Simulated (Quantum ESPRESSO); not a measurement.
# CuAu₃: crystal structure

CuAu₃, cubic, space group Pm3̄m (No. 221); a = 4.002 Å. The picture shows the structure after relaxing cell and atoms with PBE with D3(BJ) dispersion in Quantum ESPRESSO.

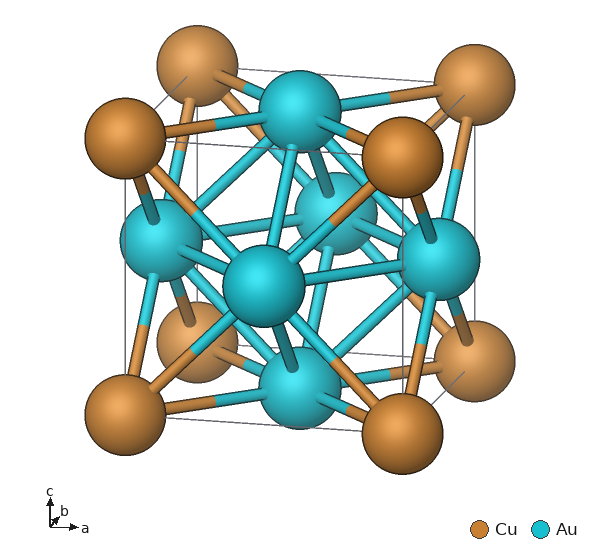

The picture shows more atoms than one cell owns: a corner is shared by eight cells, an edge by four and a face by two. That gives:

| element | place | drawn | share of each | atoms |
| --- | --- | --- | --- | --- |
| Cu | at a corner | 8 | 1/8 | 1 |
| Au | on a face | 6 | 1/2 | 3 |

So the cell holds 1 Cu and 3 Au, which is one formula unit of CuAu₃.

Its volume is 64.09 Å³ and the atoms in it weigh 654.45 u, so the density is 654.45 × 1.6605 / 64.09 = 16.96 g/cm³.

Run time: 55 s on 8 MPI ranks of Arm Neoverse V1, shared host (Quantum ESPRESSO's pw.x, cell relaxation, PBE+D3(BJ), CuAu3, 4 atoms, k-mesh 8×8×8, cutoff 612.3 eV).

[This study's Quantum ESPRESSO runs used version 7.5.]
